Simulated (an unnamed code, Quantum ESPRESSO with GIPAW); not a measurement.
**Solid-state NMR of CO2 by GIPAW**

Aim: the magnetic shielding tensor of every site in CO2 and the field gradients at its nuclei.

Main program and level: Quantum ESPRESSO with GIPAW 8.0dev (patched build); DFT, PBEsol, plane-wave PAW (pslibrary 1.0.0 recipes), scalar-relativistic, GIPAW; a patched development version of the program.

## (1) The structure

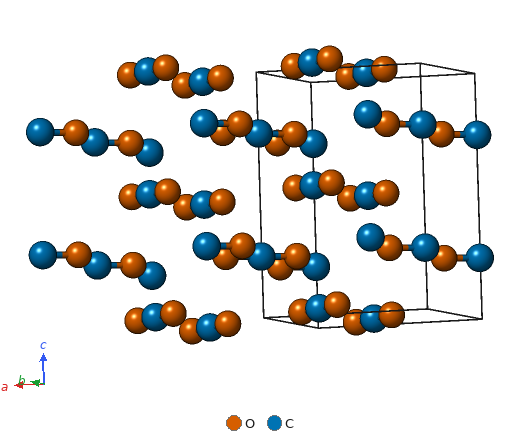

The starting structure, seen from a free direction (oxygen orange, carbon blue). 2×2×1 cells are drawn. Bonds to atoms that aren't drawn are left out. Some periodic images of atoms are drawn too.

The cell is a computed entry of the Materials Project; it need not be the form that is stable at ambient conditions.

This structure had its atoms relaxed beforehand (DFT, PBEsol, plane-wave PAW (pslibrary 1.0.0 recipes), Quantum ESPRESSO with GIPAW), starting from the database entry, since shieldings follow bond lengths closely.

## (2) Self-consistent run

First the ground state. The response equations take the occupied wavefunctions as exact, so conv_thr is set much tighter than for an energy. No empty states are asked for: the response is solved without them. The mesh has a spacing of 0.44 Å⁻¹ at most. The PAW files were made with ld1.x from the pslibrary 1.0.0 recipes, with GIPAW reconstruction switched on.

Input file scf.in:

```
&control
  calculation = 'scf'
  prefix = 'x'
  outdir = './tmp/'
  pseudo_dir = './'
/
&system
  ibrav = 0
  nat = 12
  ntyp = 2
  ecutwfc = 55
  ecutrho = 330
  nbnd = 32
/
&electrons
  conv_thr = 1.0d-10
  mixing_beta = 0.7
  electron_maxstep = 100
/
ATOMIC_SPECIES
  O 15.999 O.pbesol-n-kjpaw_psl.1.0.0-gipaw.UPF
  C 12.011 C.pbesol-n-kjpaw_psl.1.0.0-gipaw.UPF
CELL_PARAMETERS angstrom
  5.06931100 0.00000000 0.00000000
  0.00000000 5.06931100 0.00000000
  0.00000000 0.00000000 7.23202500
ATOMIC_POSITIONS crystal
  O 0.16784160 0.15867957 0.24786508
  O 0.83215840 0.84132043 0.74786508
  O 0.34132043 0.66784160 0.49786508
  O 0.65867957 0.33215840 -0.00213492
  O 0.15867957 0.16784160 0.75213492
  O 0.84132043 0.83215840 0.25213492
  O 0.33215840 0.65867957 1.00213492
  O 0.66784160 0.34132043 0.50213492
  C 0.49523540 0.49523540 -0.00000000
  C 0.50476460 0.50476460 0.50000000
  C 0.00476460 0.99523540 0.25000000
  C 0.99523540 0.00476460 0.75000000
K_POINTS automatic
  3 3 2 1 1 1
```

Run with:

```bash
> mpirun -np 4 pw.x -nk 4 -in scf.in > scf.out
```

Output:

```text
using ibrav=0 with symmetry is DISCOURAGED, use correct ibrav instead

     suboptimal parallelization: some nodes have no k-points

     bravais-lattice index     =            0
     lattice parameter (alat)  =       9.5796  a.u.
     unit-cell volume          =    1254.1642 (a.u.)^3
     number of atoms/cell      =           12
     number of atomic types    =            2
     number of electrons       =        64.00
     number of Kohn-Sham states=           32
     kinetic-energy cutoff     =      55.0000  Ry
     charge density cutoff     =     330.0000  Ry
     scf convergence threshold =      1.0E-10
     mixing beta               =       0.7000
     number of iterations used =            8  plain     mixing
     Exchange-correlation= SLA-PW-PSX-PSC
                           (   1   4  10   8   0   0   0)
[...]
O                 6.00    15.99900     O ( 1.00)
     C                 4.00    12.01100     C ( 1.00)

      8 Sym. Ops. (no inversion) found ( 6 have fractional translation)
[...]
number of k points=     3
[...]
Dense  grid:   126943 G-vectors     FFT dimensions: (  60,  60,  80)

     Smooth grid:    69117 G-vectors     FFT dimensions: (  48,  48,  72)

     Check: negative core charge=   -0.000007

     Initial potential from superposition of free atoms

     starting charge      63.9998, renormalised to      64.0000
     Starting wfcs are   48 randomized atomic wfcs

     Self-consistent Calculation

     iteration #  1     ecut=    55.00 Ry     beta= 0.70
     Davidson diagonalization with overlap
     ethr =  1.00E-02,  avg # of iterations =  2.0

     total energy              =    -400.47611981 Ry
     estimated scf accuracy    <       1.67030096 Ry

     iteration #  2     ecut=    55.00 Ry     beta= 0.70
     Davidson diagonalization with overlap
     ethr =  2.61E-03,  avg # of iterations = 10.3

     total energy              =    -401.41399462 Ry
     estimated scf accuracy    <       1.88886406 Ry

     iteration #  3     ecut=    55.00 Ry     beta= 0.70
     Davidson diagonalization with overlap
     ethr =  2.61E-03,  avg # of iterations =  1.3

     total energy              =    -400.99333619 Ry
     estimated scf accuracy    <       0.62825617 Ry

[...]
total energy              =    -401.71434044 Ry
[...]
iteration # 48     ecut=    55.00 Ry     beta= 0.70
     Davidson diagonalization with overlap
     ethr =  9.52E-13,  avg # of iterations =  2.0

     total energy              =    -401.71434044 Ry
     estimated scf accuracy    <          3.7E-10 Ry

     iteration # 49     ecut=    55.00 Ry     beta= 0.70
     Davidson diagonalization with overlap
     ethr =  5.74E-13,  avg # of iterations =  6.0

     End of self-consistent calculation
     [one-electron energies left out]

!    total energy              =    -401.71434044 Ry
     total all-electron energy =     -1503.728888 Ry
     estimated scf accuracy    <          5.7E-12 Ry

     The total energy is the sum of the following terms:
     one-electron contribution =    -196.42128686 Ry
     hartree contribution      =     122.58702863 Ry
     xc contribution           =     -76.14724564 Ry
     ewald contribution        =    -154.66200517 Ry
     one-center paw contrib.   =     -97.07083140 Ry

     convergence has been achieved in  49 iterations
[...]
JOB DONE.
```

It took 70 s on 4 MPI ranks of Arm Neoverse V1, shared host; peak memory 0.61 GiB; 4.6 min of CPU time.

It converged in 49 cycles to an estimated accuracy of 6e-12 Ry, on 3 irreducible k-points.

## (3) Magnetic response

A uniform field breaks periodicity, so gipaw.x applies it as a wave of small q and takes the limit. It solves for the first-order states, builds the induced current and gets the field at each nucleus by Biot–Savart; the PAW spheres add what the smooth waves miss near the nuclei. pawproj makes the reconstruction use the PAW data sets' own projectors.

Input file nmr.in:

```
&inputgipaw
  job = 'nmr'
  prefix = 'x'
  tmp_dir = './tmp/'
  restart_mode = 'from_scratch'
  verbosity = 'low'
  q_gipaw = 0.01
  spline_ps = .true.
  conv_threshold = 1.0d-11
  use_nmr_macroscopic_shape = .false.
  pawproj(1) = .true.
  pawproj(2) = .true.
/
```

Run with:

```bash
> mpirun -np 4 gipaw.x -in nmr.in > nmr.out
```

Output:

```text
[banner, memory and clock lines left out]
[a note of our patched build left out]

     Parallelizing q-star over 1 images

     IMPORTANT: XC functional enforced from input :
     Exchange-correlation= PBESOL
                           (   1   4  10   8   0   0   0)
     Any further DFT definition will be discarded
     Please, verify this is what you really want

     Check: negative core charge=   -0.000007
[...]
alpha_pv=     40.8694 eV

     spline_ps is .false., expect some extrapolation errors

     q-space interpolation up to    66.00 Rydberg

     GIPAW job: nmr
     NMR macroscopic correction: no
[...]
Computing the magnetic susceptibility     isolve=0    ethr=  0.1000E-10
     Starting from scratch
     k-point #    1 of     3      pool #  1    cpu time:       0.6
[...]
End of magnetic susceptibility calculation

     f-sum rule (1st term):
           -60.0007          0.0000          0.0000
             0.0000        -60.0007          0.0000
             0.0000          0.0000        -59.9506

     f-sum rule (2nd term):
            -1.4089          0.0000          0.0000
             0.0000         -1.4089          0.0000
             0.0000          0.0000         -1.4572

     f-sum rule (should be   -61.4060):
           -61.4096          0.0000          0.0000
             0.0000        -61.4096          0.0000
             0.0000          0.0000        -61.4078

[... susceptibilities left out ...]
     Contributions to the NMR chemical shifts: -------------------------------

     Macroscopic shape contribution in ppm:                    0.00
             0.0000          0.0000          0.0000
             0.0000          0.0000          0.0000
             0.0000          0.0000          0.0000

     Core contribution in ppm:

     Atom  1  O   pos: (  0.167842  0.158680  0.353611)  core sigma:         270.50
     Atom  2  O   pos: (  0.832158  0.841320  1.066926)  core sigma:         270.50
     Atom  3  O   pos: (  0.341320  0.667842  0.710269)  core sigma:         270.50
     Atom  4  O   pos: (  0.658680  0.332158 -0.003046)  core sigma:         270.50
     Atom  5  O   pos: (  0.158680  0.167842  1.073017)  core sigma:         270.50
     Atom  6  O   pos: (  0.841320  0.832158  0.359703)  core sigma:         270.50
     Atom  7  O   pos: (  0.332158  0.658680  1.429675)  core sigma:         270.50
     Atom  8  O   pos: (  0.667842  0.341320  0.716360)  core sigma:         270.50
     Atom  9  C   pos: (  0.495235  0.495235  0.000000)  core sigma:         199.99
     Atom 10  C   pos: (  0.504765  0.504765  0.713314)  core sigma:         199.99
     Atom 11  C   pos: (  0.004765  0.995235  0.356657)  core sigma:         199.99
     Atom 12  C   pos: (  0.995235  0.004765  1.069972)  core sigma:         199.99

     Bare contribution in ppm:

     Atom  1  O   pos: (  0.167842  0.158680  0.353611)  bare sigma:          50.97
[...]
Atom  2  O   pos: (  0.832158  0.841320  1.066926)  bare sigma:          50.97
[...]
Atom  3  O   pos: (  0.341320  0.667842  0.710269)  bare sigma:          50.97
[...]
Atom  4  O   pos: (  0.658680  0.332158 -0.003046)  bare sigma:          50.97
[...]
Atom  5  O   pos: (  0.158680  0.167842  1.073017)  bare sigma:          50.97
[...]
Atom  6  O   pos: (  0.841320  0.832158  0.359703)  bare sigma:          50.97
[...]
Atom  7  O   pos: (  0.332158  0.658680  1.429675)  bare sigma:          50.97
[...]
Atom  8  O   pos: (  0.667842  0.341320  0.716360)  bare sigma:          50.97
[...]
Atom  9  C   pos: (  0.495235  0.495235  0.000000)  bare sigma:         -53.69
[...]
Atom 10  C   pos: (  0.504765  0.504765  0.713314)  bare sigma:         -53.69
[...]
Atom 11  C   pos: (  0.004765  0.995235  0.356657)  bare sigma:         -53.69
[...]
Atom 12  C   pos: (  0.995235  0.004765  1.069972)  bare sigma:         -53.69
[...]
Diamagnetic contribution in ppm:

     Atom  1  O   pos: (  0.167842  0.158680  0.353611)  dia sigma:          17.18
[...]
Atom  2  O   pos: (  0.832158  0.841320  1.066926)  dia sigma:          17.18
[...]
Atom  3  O   pos: (  0.341320  0.667842  0.710269)  dia sigma:          17.18
[...]
Atom  4  O   pos: (  0.658680  0.332158 -0.003046)  dia sigma:          17.18
[...]
Atom  5  O   pos: (  0.158680  0.167842  1.073017)  dia sigma:          17.18
[...]
Atom  6  O   pos: (  0.841320  0.832158  0.359703)  dia sigma:          17.18
[...]
Atom  7  O   pos: (  0.332158  0.658680  1.429675)  dia sigma:          17.18
[...]
Atom  8  O   pos: (  0.667842  0.341320  0.716360)  dia sigma:          17.18
[...]
Atom  9  C   pos: (  0.495235  0.495235  0.000000)  dia sigma:           4.68
[...]
Atom 10  C   pos: (  0.504765  0.504765  0.713314)  dia sigma:           4.68
[...]
Atom 11  C   pos: (  0.004765  0.995235  0.356657)  dia sigma:           4.68
[...]
Atom 12  C   pos: (  0.995235  0.004765  1.069972)  dia sigma:           4.68
[...]
Paramagnetic contribution in ppm:

     Atom  1  O   pos: (  0.167842  0.158680  0.353611)  para sigma:          52.36
[...]
Atom  2  O   pos: (  0.832158  0.841320  1.066926)  para sigma:          52.36
[...]
Atom  3  O   pos: (  0.341320  0.667842  0.710269)  para sigma:          52.36
[...]
Atom  4  O   pos: (  0.658680  0.332158 -0.003046)  para sigma:          52.36
[...]
Atom  5  O   pos: (  0.158680  0.167842  1.073017)  para sigma:          52.36
[...]
Atom  6  O   pos: (  0.841320  0.832158  0.359703)  para sigma:          52.36
[...]
Atom  7  O   pos: (  0.332158  0.658680  1.429675)  para sigma:          52.36
[...]
Atom  8  O   pos: (  0.667842  0.341320  0.716360)  para sigma:          52.36
[...]
Atom  9  C   pos: (  0.495235  0.495235  0.000000)  para sigma:         -82.97
[...]
Atom 10  C   pos: (  0.504765  0.504765  0.713314)  para sigma:         -82.97
[...]
Atom 11  C   pos: (  0.004765  0.995235  0.356657)  para sigma:         -82.97
[...]
Atom 12  C   pos: (  0.995235  0.004765  1.069972)  para sigma:         -82.97
[...]
Paramagnetic US occ-occ contribution in ppm:

     Atom  1  O   pos: (  0.167842  0.158680  0.353611)  para_oo sigma:          -3.40
[...]
Atom  2  O   pos: (  0.832158  0.841320  1.066926)  para_oo sigma:          -3.40
[...]
Atom  3  O   pos: (  0.341320  0.667842  0.710269)  para_oo sigma:          -3.40
[...]
Atom  4  O   pos: (  0.658680  0.332158 -0.003046)  para_oo sigma:          -3.40
[...]
Atom  5  O   pos: (  0.158680  0.167842  1.073017)  para_oo sigma:          -3.40
[...]
Atom  6  O   pos: (  0.841320  0.832158  0.359703)  para_oo sigma:          -3.40
[...]
Atom  7  O   pos: (  0.332158  0.658680  1.429675)  para_oo sigma:          -3.40
[...]
Atom  8  O   pos: (  0.667842  0.341320  0.716360)  para_oo sigma:          -3.40
[...]
Atom  9  C   pos: (  0.495235  0.495235  0.000000)  para_oo sigma:          -1.00
[...]
Atom 10  C   pos: (  0.504765  0.504765  0.713314)  para_oo sigma:          -1.00
[...]
Atom 11  C   pos: (  0.004765  0.995235  0.356657)  para_oo sigma:          -1.00
[...]
Atom 12  C   pos: (  0.995235  0.004765  1.069972)  para_oo sigma:          -1.00
[...]
Paramagnetic US L_R Q_R contribution in ppm:

     Atom  1  O   pos: (  0.167842  0.158680  0.353611)  para_lq sigma:        -206.97
[...]
Atom  2  O   pos: (  0.832158  0.841320  1.066926)  para_lq sigma:        -206.97
[...]
Atom  3  O   pos: (  0.341320  0.667842  0.710269)  para_lq sigma:        -206.97
[...]
Atom  4  O   pos: (  0.658680  0.332158 -0.003046)  para_lq sigma:        -206.97
[...]
Atom  5  O   pos: (  0.158680  0.167842  1.073017)  para_lq sigma:        -206.97
[...]
Atom  6  O   pos: (  0.841320  0.832158  0.359703)  para_lq sigma:        -206.97
[...]
Atom  7  O   pos: (  0.332158  0.658680  1.429675)  para_lq sigma:        -206.97
[...]
Atom  8  O   pos: (  0.667842  0.341320  0.716360)  para_lq sigma:        -206.97
[...]
Atom  9  C   pos: (  0.495235  0.495235  0.000000)  para_lq sigma:         -27.50
[...]
Atom 10  C   pos: (  0.504765  0.504765  0.713314)  para_lq sigma:         -27.50
[...]
Atom 11  C   pos: (  0.004765  0.995235  0.356657)  para_lq sigma:         -27.50
[...]
Atom 12  C   pos: (  0.995235  0.004765  1.069972)  para_lq sigma:         -27.50
[...]
Total NMR chemical shifts in ppm: ---------------------------------------
     (adopting the Simpson convention for anisotropy and asymmetry)-----------

     Atom  1  O   pos: (  0.167842  0.158680  0.353611)  Total sigma:         180.64
           232.8912        156.4689         -3.1145
           155.8601        233.4257         -3.1193
            -3.1898         -3.2085         75.5998

     O       1    anisotropy:    313.12    eta:    0.0070
[...]
Atom  2  O   pos: (  0.832158  0.841320  1.066926)  Total sigma:         180.64
[... its tensor is left out ...]
     Atom  3  O   pos: (  0.341320  0.667842  0.710269)  Total sigma:         180.64
[... its tensor is left out ...]
     Atom  4  O   pos: (  0.658680  0.332158 -0.003046)  Total sigma:         180.64
[... its tensor is left out ...]
     Atom  5  O   pos: (  0.158680  0.167842  1.073017)  Total sigma:         180.64
[... its tensor is left out ...]
     Atom  6  O   pos: (  0.841320  0.832158  0.359703)  Total sigma:         180.64
[... its tensor is left out ...]
     Atom  7  O   pos: (  0.332158  0.658680  1.429675)  Total sigma:         180.64
[... its tensor is left out ...]
     Atom  8  O   pos: (  0.667842  0.341320  0.716360)  Total sigma:         180.64
[... its tensor is left out ...]
     Atom  9  C   pos: (  0.495235  0.495235  0.000000)  Total sigma:          39.52
            97.8301       -175.6105         -3.2983
          -175.6105         97.8301          3.2983
            -3.3689          3.3689        -77.1017

     C       9    anisotropy:    350.98    eta:    0.0026
[...]
Atom 10  C   pos: (  0.504765  0.504765  0.713314)  Total sigma:          39.52
[... its tensor is left out ...]
     Atom 11  C   pos: (  0.004765  0.995235  0.356657)  Total sigma:          39.52
[... its tensor is left out ...]
     Atom 12  C   pos: (  0.995235  0.004765  1.069972)  Total sigma:          39.52
[... its tensor is left out ...]
```

Wall time 2.3 min (4 MPI ranks); peak memory 0.5 GiB.

The f-sum rule is met to 0.0036 of 61.4 (0.006 %). Converged shieldings require that this miss be small, but a small miss does not prove them.

From the symmetric part of each tensor, with principal values σ11 ≤ σ22 ≤ σ33: σ_iso is their mean, the span is σ33 − σ11 and the skew 3(σ_iso − σ22)/span. (gipaw.x prints an anisotropy in another convention.)

```csv
site,atom no.,atoms in cell,σ_iso (ppm),span (ppm),skew
O,1,8,180.6,313.9,0.99
C,9,4,39.5,351.3,1.00
```

The macroscopic shape term is switched off. For a spherical sample the valence susceptibility of this run would add about 7 ppm to every site, a rough estimate, since the susceptibility converges slowly and lacks part of the PAW terms. Differences within the crystal don't depend on it, but shieldings of different compounds can't be compared to better than a few ppm without it.

In this run the largest span is that of C (site symmetry 2), with principal values -77.8, -77.2 and 273.5 ppm. On O the most shielded direction lies along its short bond to C: a field along the bond can't mix the bonding orbital with those across it, so the paramagnetic term is smallest there.

How the isotropic values are made up (ppm). The core part is that of the free atom's core; bare is the current of the smooth valence states; the last two are what the PAW spheres add to the diamagnetic and the paramagnetic current:

```csv
site,core,bare,"reconstruction, dia","reconstruction, para"
O,270.5,51.0,17.2,-158.0
C,200.0,-53.7,4.7,-111.5
```

[end of part 1 of 2]

[Banner, clock, file and message-heading lines were taken out of the pw.x and gipaw.x logs.]

[Logs are printed without paths, hosts, clocks, repeated set-up lines and the standing remarks that a program may print on its own settings, such as how far it seeks lower states.]

[Hosts, paths, dates, database ids (printed as entryN), source tags and the programs' standing remarks are cut or masked in the printed files.]

[Where no reference line passes its bar on scatter, no shift is given, so a measured shift of this compound may stand uncompared.]
